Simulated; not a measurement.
# Single-point calculation, with input and output: Mg$_{5}$O

System: Mg$_{5}$O (P-6m2, 6 atoms in the cell).
Method: DFT, PBE, plane waves, PAW, no spin polarisation.

The structure was made by a generator, so it may or may not be a known phase. Figures and captions count atoms from 1; the log counts them from 0 in places.

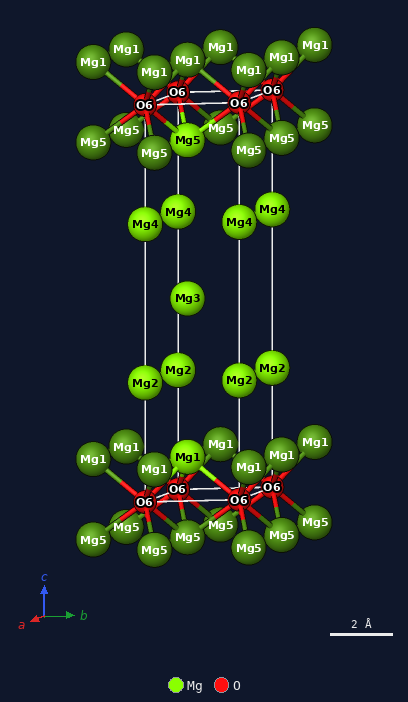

Figure 1. The input geometry (ball-and-stick view of the cell of the calculation, seen slightly off an axis; neighbours outside the cell are drawn fainter; atoms are numbered from 1 in the order of the input).

**Input**
```yaml
crystal:
  lattice:
    - [3.1115518813, 0.0, 0.0]
    - [-1.5557759407, 2.6946829744, 0.0]
    - [0.0, 0.0, 13.0581657304]
  atoms:
    - { symbol: Mg, position: [0.6666666667, 0.3333333333, 0.1012856259] }
    - { symbol: Mg, position: [0.0, 0.0, 0.3004721825] }
    - { symbol: Mg, position: [0.6666666667, 0.3333333333, 0.5] }
    - { symbol: Mg, position: [0.0, 0.0, 0.6995278175] }
    - { symbol: Mg, position: [0.6666666667, 0.3333333333, 0.8987143741] }
    - { symbol: O, position: [0.0, 0.0, 0.0] }
basis:
  ecutwfc: 420
  xc_grid: 3
kpoints:
  mp_grid: { grid: [15, 15, 5] }
hamiltonian:
  xc: pbe
scf:
  occupations: { method: tetrahedron }
output:
  forces: true
  eigenvalues: true
  stress: true
```

Run on 1 thread of Intel Xeon @ 2.50GHz (Skylake/Cascade Lake), 32 GiB of memory available, shared host.

Command:
```bash
dft run input.yaml --threads 1 --pin off --max-ram 2560MiB --backend cpu --events-out ev --progress --plain --runs-dir out
```

**What the program printed**
```
Warning: output.forces, output.stress, relax.cell or npt_langevin: where a Kohn–Sham band that disperses or a degenerate level is filled in part under the method tetrahedron, the forces or the stress that this run publishes need not agree with its energy (scf.occupations.method in the input reference, under Limitations); prefer a smearing scheme for the forces or the stress
Engine: dft, x86_64-unknown-linux-gnu
Pseudopotentials: kind: paw
Pseudopotential: Mg, paw, valence charge 10, recommended cutoff 420 eV (normal), Mg.paw
Pseudopotential: O, paw, valence charge 6, recommended cutoff 420 eV (normal), O.paw
Functional definition: PBE
  parameter kappa = 0.804
  parameter beta = 0.06672455060314922
  exchange = pbe_x(kappa = kappa, mu = beta*pi^2/3)
  correlation = pbe_c(beta = beta)
Crystal: 6 atoms, lattice volume = 109.488 Å³
Basis set: ecut = 420 eV, 2143 PW (Γ), exchange–correlation on 72×72×270 points (27 copies of the dense FFT grid, shifted against one another)
Bands: 34, of which v1, the nominal top of the filled ones, is band 28 counted from 1 (27 counted from 0)
Symmetry: 12 space group operations
Space group: P-6m2 (ITA 187), of the structure as read, at distance tolerance 4.8e-5 Å
k-points: 81 of 1125 (time reversal used)
Non-local potential: Mg, projectors of the file, l = 0: 3, l = 1: 2, l = 2: 1
Non-local potential: O, projectors of the file, l = 0: 2, l = 1: 2, l = 2: 1
PAW form: soft (Blöchl's): semilocal exchange-correlation on the pseudo side does not see the compensation charge
PAW one-centre angular grid: Mg, 110 points (default); XC on 64 Gauss nodes
PAW one-centre angular grid: O, 110 points (default); XC on 64 Gauss nodes
Initial density: superposition of atomic densities (neutral atoms: chi_scale 0, normalization atom), corrected by the library's trained network
Initial wavefunctions: pseudopotential atomic-orbital guess
Functional: x = pbe(κ = 0.804, μ = 0.2195149727645171), c = pbe(β = 0.06672455060314922)
SCF iter   1: F=—  HF=-10188.154425 eV  |F-HF|=—  |Δ(HF+E_count)|=         —  Δρ=2.78e-3  dr2=5.52e-2  ethr=1.77e-3  ⟨swp⟩=8.2  Hψ=13198  notcnv=0
preconditioner: auto → Kerker (q_TF=auto, 2.440 Å⁻¹)  [metal: no gap  n_scr=28 (ndim 8)  ℏωp=13.3 eV  f_vac=0.000]
SCF iter   2: F=—  HF=-10188.151380 eV  |F-HF|=—  |Δ(HF+E_count)|=   3.05e-3  Δρ=1.40e-3  dr2=2.21e-2  ethr=9.85e-5  ⟨swp⟩=1.8  Hψ=3757  notcnv=0  defer=77
SCF iter   3: F=—  HF=-10188.150205 eV  |F-HF|=—  |Δ(HF+E_count)|=   1.18e-3  Δρ=9.17e-4  dr2=7.29e-3  ethr=3.95e-5  ⟨swp⟩=2.0  Hψ=3011  notcnv=0  defer=88
SCF iter   4: F=—  HF=-10188.149618 eV  |F-HF|=—  |Δ(HF+E_count)|=   5.87e-4  Δρ=1.99e-4  dr2=2.68e-4  ethr=1.30e-5  ⟨swp⟩=2.0  Hψ=3067  notcnv=0  defer=91
SCF iter   5: F=—  HF=-10188.149588 eV  |F-HF|=—  |Δ(HF+E_count)|=   2.96e-5  Δρ=8.66e-5  dr2=5.43e-5  ethr=4.78e-7  ⟨swp⟩=2.2  Hψ=3125  notcnv=0  defer=91
SCF iter   6: F=—  HF=-10188.149558 eV  |F-HF|=—  |Δ(HF+E_count)|=   3.04e-5  Δρ=3.64e-5  dr2=1.14e-5  ethr=9.69e-8  ⟨swp⟩=2.1  Hψ=3411  notcnv=0  defer=91
SCF iter   7: F=—  HF=-10188.149544 eV  |F-HF|=—  |Δ(HF+E_count)|=   1.43e-5  Δρ=1.77e-5  dr2=1.66e-6  ethr=2.04e-8  ⟨swp⟩=2.5  Hψ=3652  notcnv=0  defer=91
SCF iter   8: F=-10188.149541 eV  HF=-10188.149541 eV  |F-HF|=1.28e-8  |Δ(HF+E_count)|=   2.44e-6  Δρ=4.33e-6  dr2=2.45e-8  ethr=1.79e-10  ⟨swp⟩=5.8  Hψ=12527  notcnv=0
SCF 1 converged in 8 iterations: F = -10188.149541 eV  dr2 = 2.45e-8
  greatest PAW one-centre occupation: 1.000 electrons in one spin orbital (limit 2), on the Mg atom at site 3 (counted from 0), in its partial waves of l = 0
SCF converged after 8 iterations
Stability not checked: this state was not tested for a lower state beside it, because cold or Methfessel-Paxton smearing, or corrected tetrahedra, fill the levels in a way that the test cannot read (fill_not_monotonic; see scf.lower_state_search)
Free energy (F): -10188.149541 eV
Harris-Foulkes:  -10188.149541 eV  (|F-HF|=1.28e-8)
Internal energy: -10188.149541 eV  (E = F + TS)
E sigma→0 (E₀):  -10188.149541 eV
Fermi energy:    6.852941 eV
--- Per-component energies (eV) ---
  E_band       = -1754.789026
  E_kinetic    = 552.436022
  E_local      = -8748.571868  (includes V_loc(G=0)·N_el)
  E_nonlocal   = 525.588805
  E_hartree    = 3185.988615
  E_xc         = -218.394825
  E_vxc        = -280.782200  (∫ρ·V_xc dr)
  E_paw        = -1619.757513  (= ΣΔE_a)
  E_vpaw       = -175.441332  (= ΣTr[D̂ρ^β])
  E_aug_tail   = 0.002353  (compensation charges beyond the density's cutoff)
  E_ewald      = -3865.441131
  E_smearing   = -0.000000  (= −TS)
  E_closure    = -0.000000  (closes the sum)
  Σ components = -10188.149541   (vs F -10188.149541, Δ=0.00e0)
--- Forces (eV/Å), atoms counted from 1 ---
  atom   1  Mg     0.00000000     0.00000000    -0.00279491
  atom   2  Mg     0.00000000     0.00000000    -0.00457402
  atom   3  Mg    -0.00000000    -0.00000000     0.00000000
  atom   4  Mg     0.00000000     0.00000000     0.00457402
  atom   5  Mg     0.00000000     0.00000000     0.00279491
  atom   6  O      0.00000000    -0.00000000     0.00000000
  max |Σ_I F_I| component: 6.48e-17 eV/Å
--- Stress (GPa, compression-positive) ---
       -0.093090      -0.000000       0.000000
       -0.000000      -0.093090      -0.000000
        0.000000      -0.000000      -0.028701
  P = ⅓ Tr σ = -0.0716 GPa (-0.716 kbar)
--- Band table (eV; the first three rows and the last of 81) ---
  k-point 0: bands = ["-69.5353", "-69.5290", "-69.0886", "-69.0885", "-69.0642", "-36.3150", "-36.2766", "-36.2766", "-36.2704", "-36.2704", "-36.2527", "-35.8404", "-35.8342", "-35.8298", "-35.8298", "-35.8297", "-35.8297", "-35.8083", "-35.8028", "-35.8028", "-12.7035", "-0.3812", "-0.0657", "1.4453", "1.8082", "3.2277", "3.2277", "4.5361", "5.5756", "9.2869", "9.3503", "13.0281", "14.6658", "18.0669"]
  k-point 1: bands = ["-69.5353", "-69.5290", "-69.0886", "-69.0885", "-69.0642", "-36.3150", "-36.2766", "-36.2766", "-36.2704", "-36.2704", "-36.2527", "-35.8404", "-35.8342", "-35.8298", "-35.8298", "-35.8297", "-35.8297", "-35.8083", "-35.8028", "-35.8028", "-12.7035", "-0.4318", "0.0533", "1.1127", "2.1965", "3.2278", "3.2278", "4.1475", "6.0025", "8.4873", "10.1286", "12.6880", "15.0076", "17.8097"]
  k-point 2: bands = ["-69.5353", "-69.5290", "-69.0886", "-69.0885", "-69.0642", "-36.3150", "-36.2766", "-36.2766", "-36.2704", "-36.2704", "-36.2527", "-35.8404", "-35.8342", "-35.8298", "-35.8298", "-35.8297", "-35.8297", "-35.8083", "-35.8028", "-35.8028", "-12.7035", "-0.4854", "0.2963", "0.7275", "2.7298", "3.2278", "3.2278", "3.5578", "6.7077", "7.6958", "10.8200", "12.1112", "15.5495", "17.3272"]
  k-point 80: bands = ["-69.5320", "-69.5259", "-69.0854", "-69.0854", "-69.0611", "-36.3075", "-36.3022", "-36.3000", "-36.2937", "-36.2925", "-36.2482", "-35.8535", "-35.8528", "-35.8524", "-35.8523", "-35.8349", "-35.8297", "-35.8251", "-35.8204", "-35.8088", "-12.0070", "0.8704", "0.9969", "1.7798", "6.4353", "6.5170", "6.6586", "6.9068", "7.1279", "7.7514", "7.9513", "8.7552", "9.0114", "9.7082"]
```

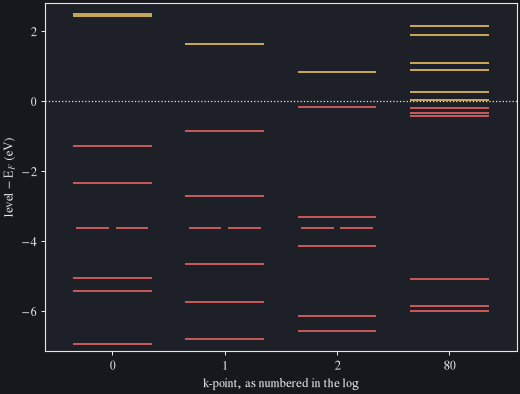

Figure 2. Kohn–Sham levels near the Fermi level (dotted) at the few k-points that the log prints; levels within 0.02 eV of each other stand side by side. The system is metallic on the full mesh.

**Results in brief**

```json
{"quantity": "outcome", "value": "converged"}
{"quantity": "space group (tolerance 0.01 Å)", "value": "P-6m2 (187)"}
{"quantity": "electrons treated", "value": "56"}
{"quantity": "free energy", "value": "−10188.1495 eV"}
{"quantity": "Fermi energy", "value": "6.853 eV"}
{"quantity": "gap on the k-point mesh", "value": "none (metallic)"}
{"quantity": "pressure", "value": "−0.07 GPa"}
{"quantity": "largest force (length of the vector)", "value": "0.005 eV/Å"}
{"quantity": "wall time", "value": "21 s"}
{"quantity": "peak memory", "value": "0.54 GiB"}
```

**Notes**

Settings chosen away from the usual ones: scf.occupations.width removed; scf.occupations.method set to tetrahedron (from gaussian); kpoints.mp_grid.grid set to [15, 15, 5] (from [12, 12, 4]); basis.xc_grid set to 3. Warnings of the run: forces and stress from tetrahedron occupations may miss the slope of the energy.
